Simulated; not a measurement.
# CH3BrSSn: single points with varied inputs, part 2 of 2

Gaussian basis; the settings change from run to run. The steps go on from the part before.

**9. wPBEh/def2-mTZVPP**

This run has atoms shaken by 0.15 Å.

in.yaml

```yaml
crystal:
  periodic: [false, false, false]
  atoms:
    - {symbol: C, position_ang: [0.545644, 0.779670, -0.022662]}
    - {symbol: S, position_ang: [-0.083182, -0.386384, -1.565567]}
    - {symbol: Sn, position_ang: [-0.841548, -2.652350, -0.829602]}
    - {symbol: Br, position_ang: [-0.770471, -2.031999, 1.635056]}
    - {symbol: H, position_ang: [0.219789, 0.550857, 1.010066]}
    - {symbol: H, position_ang: [-0.152441, 1.808429, -0.292807]}
    - {symbol: H, position_ang: [1.521355, 1.249001, 0.248388]}
basis:
  gaussian: {orbitals: def2-mTZVPP}
hamiltonian: {xc: {name: wPBEh}}
output: {forces: true}
```

The run is started by

```console
$ dft run in.yaml --threads 4 --pin off --events-out ev --progress --plain --max-ram 10444MiB
```

The log of the run:

```text
Functional definition: wPBEh
  name "wPBEh"
  cite "Heyd, Scuseria & Ernzerhof, J. Chem. Phys. 118, 8207 (2003) doi:10.1063/1.1564060"
  cite "Krukau, Vydrov, Izmaylov & Scuseria, J. Chem. Phys. 125, 224106 (2006) doi:10.1063/1.2404663"
  cite "Heyd & Scuseria, J. Chem. Phys. 120, 7274 (2004) doi:10.1063/1.1668634"
  cite "Ernzerhof & Perdew, J. Chem. Phys. 109, 3313 (1998) doi:10.1063/1.476928"
  cite "Perdew, Burke & Ernzerhof, Phys. Rev. Lett. 77, 3865 (1996) doi:10.1103/PhysRevLett.77.3865"
  parent pbe
  parameter a = 0.25
  parameter omega = 0.11/bohr
  exchange = wpbe_x - a*pbe_x_sr(omega) + a*exact_x_sr(omega)
  correlation = pbe_c
1311 factors; integrals over basis functions are off by at most 1.1e-3 eV
89 factors; integrals over basis functions are off by at most 3.6e-7 eV
mean field evaluation 1: about -87783.5025 eV, gradient 3.9e1 eV
mean field evaluation 2: about -87767.1460 eV, gradient 7.7e1 eV
mean field evaluation 4: about -87787.5806 eV, gradient 7.0e0 eV
mean field evaluation 8: about -87787.7979 eV, gradient 6.9e-1 eV
mean field evaluation 16: about -87787.7997 eV, gradient 2.0e-4 eV
mean field -87787.79965645 eV, -3226.1421326666 hartree, gradient 1.6e-5 eV, S^2 0.000000; 0 other end points of the search recorded, 0 dependent functions left out
the calculation of the forces begins
reference -87787.79969494 eV, -3226.1421340811 hartree; 41, 41 occupied and 92, 92 virtual orbitals, 1311 factors
Total energy: -87787.79969494 eV, -3226.1421340811 hartree
Atom 0 at     0.545644     0.779670    -0.022662 Å, force    -3.231131     3.591626    -0.360222 eV/Å
Atom 1 at    -0.083182    -0.386384    -1.565567 Å, force     1.421928     0.874160     2.024253 eV/Å
Atom 2 at    -0.841548    -2.652350    -0.829602 Å, force     0.254748     0.891128     0.067936 eV/Å
Atom 3 at    -0.770471    -2.031999     1.635056 Å, force    -0.054909    -0.320502     0.217024 eV/Å
Atom 4 at     0.219789     0.550857     1.010066 Å, force    -0.560035    -0.953634    -0.897524 eV/Å
Atom 5 at    -0.152441     1.808429    -0.292807 Å, force     1.938884    -2.921458     0.683427 eV/Å
Atom 6 at     1.521355     1.249001     0.248388 Å, force     0.230515    -1.161321    -1.734893 eV/Å
Dipole moment:    -0.033406    -0.220631    -0.213505 e Å
```

Run time: 2.9 s. Hardware: 4 threads of Intel Xeon Platinum 8488C, shared host.

Largest force 4.845 eV/Å, dipole 1.48 D.

**10. r2SCAN/def2-SVP**

This run has D3(BJ) dispersion.

in.yaml

```yaml
crystal:
  periodic: [false, false, false]
  atoms:
    - {symbol: C, position_ang: [0.313635, 0.939400, -0.043718]}
    - {symbol: S, position_ang: [0.165716, -0.137039, -1.492203]}
    - {symbol: Sn, position_ang: [-0.611636, -2.330351, -0.865610]}
    - {symbol: Br, position_ang: [-0.848406, -2.031953, 1.646558]}
    - {symbol: H, position_ang: [0.049885, 0.410076, 0.870992]}
    - {symbol: H, position_ang: [-0.351219, 1.791877, -0.179594]}
    - {symbol: H, position_ang: [1.343427, 1.290091, 0.017877]}
basis:
  gaussian: {orbitals: def2-SVP}
hamiltonian: {xc: {name: r2SCAN}, dispersion: d3bj}
```

The command is unchanged.

The log of the run:

```text
Warning: the engine holds no damping parameters fitted to this dispersion correction and functional, so the run takes those fitted to r2scan beside the three-body term, which d3bj leaves out (hamiltonian.dispersion, under Limitations)
Functional definition: r2SCAN
  name "r2SCAN"
  cite "Furness, Kaplan, Ning, Perdew & Sun, J. Phys. Chem. Lett. 11, 8208 (2020) doi:10.1021/acs.jpclett.0c02405"
  cite "Furness, Kaplan, Ning, Perdew & Sun, J. Phys. Chem. Lett. 11, 9248 (2020) doi:10.1021/acs.jpclett.0c03077"
  parent r2scan
  parameter k0 = 0.174
  parameter k1 = 0.065
  parameter a1 = 4.9479
  exchange = r2scan_x(k0 = k0, k1 = k1, a1 = a1)
  correlation = r2scan_c
1173 factors; their error is unknown
mean field evaluation 1: about -87784.8522 eV, gradient 4.2e1 eV
mean field evaluation 2: about -87767.4213 eV, gradient 7.9e1 eV
mean field evaluation 4: about -87789.4470 eV, gradient 6.8e0 eV
mean field evaluation 8: about -87789.5853 eV, gradient 2.6e-1 eV
mean field evaluation 16: about -87789.5036 eV, gradient 1.2e-4 eV
mean field -87789.50356525 eV, -3226.2047501600 hartree, gradient 1.2e-5 eV, S^2 0.000000; 0 other end points of the search recorded, 0 dependent functions left out
reference -87789.50357444 eV, -3226.2047504980 hartree; 41, 41 occupied and 64, 64 virtual orbitals, 1173 factors
Total energy: -87789.56634101 eV, -3226.2070571267 hartree
```

Wall time 1.8 s (4 threads of Intel Xeon Platinum 8488C, shared host).

**11. The runs in one table**

```csv
level,charge,multiplicity,geometry,functions,energy (eV),time
wPBEh/def2-mTZVPP,0,1,relaxed,133,-87789.299,1.8 s
HSE06/ANO-RCC-VTZP,0,1,shaken,217,-250925.091,22 s
RPBE/def2-mTZVP,1,2,relaxed,122,-87791.610,13 s
RPBE/def2-mTZVPP,0,1,relaxed,133,-88498.453,1.3 s
RPBE/def2-TZVP,0,1,relaxed,184,-87799.174,1.7 s
RPBE/def2-TZVPP,0,1,"shaken, point charge",213,-87799.265,1.3 s
B3LYP/x2c-TZVPPall,0,1,relaxed,223,-250953.960,5.5 s
wPBEh/def2-mTZVPP,0,1,shaken,133,-87787.800,2.9 s
r2SCAN/def2-SVP,0,1,relaxed,105,-87789.566,1.8 s
```

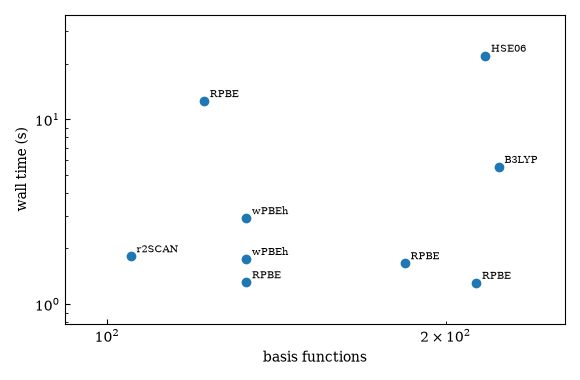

Wall time against the number of basis functions (shared host).

**12. Summary of results**

What follows sums up all 2 parts.

| quantity | value |
| --- | --- |
| runs | 9 |
| quickest | RPBE/def2-TZVPP, 1.3 s |
| slowest | HSE06/ANO-RCC-VTZP, 22 s |
| spread of total energies, same state and geometry | 163164.7 eV |
| dipole, same state and geometry | 1.05 to 1.15 D |

In words: Run time spans a factor of 17, from RPBE/def2-TZVPP to HSE06/ANO-RCC-VTZP. The jobs differ in tasks and options as well as level. The totals spread over 163165 eV; they can't be compared across methods or bases. Some of these runs are scalar-relativistic and others not, which shifts the totals of all-electron atoms past neon by several eV an atom and more; core potentials, where a basis has them, take the core out of the total altogether. At the PBE0-D4/def2-TZVP geometry and in the same state, the sound runs without point charges leave forces up to 0.61 eV/Å (RPBE/def2-TZVP), against 4.8 eV/Å where the atoms were moved.
